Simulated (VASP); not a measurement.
# GaN: electron bands

GaN in the hexagonal space group P6₃mc, with a = 3.197 Å and c = 5.207 Å. The plot shows bands calculated in VASP with the LDA functional (a plane-wave cutoff of 460 eV and 8 × 8 × 4 k-points). Dots are the computed points. Zero is the top of the valence band.

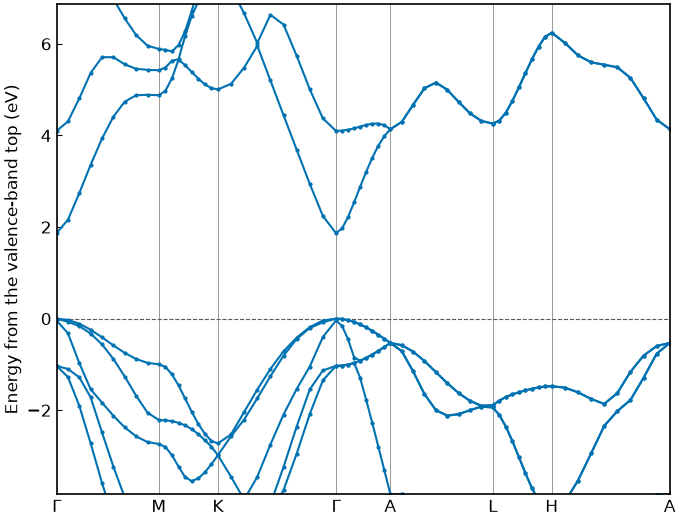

Both band edges lie at Γ on this path. The gap is 1.87 eV and direct on this path, to within 0.01 eV. Gaps from LDA tend to fall short of measured ones, often by a third or more.

Measured cost: 9.4 s on 8 MPI ranks of Intel Xeon Platinum 8488C (Sapphire Rapids), shared host (VASP, SCF and bands, LDA, GaN, 4 atoms, k-mesh 8×8×4, cutoff 460 eV).
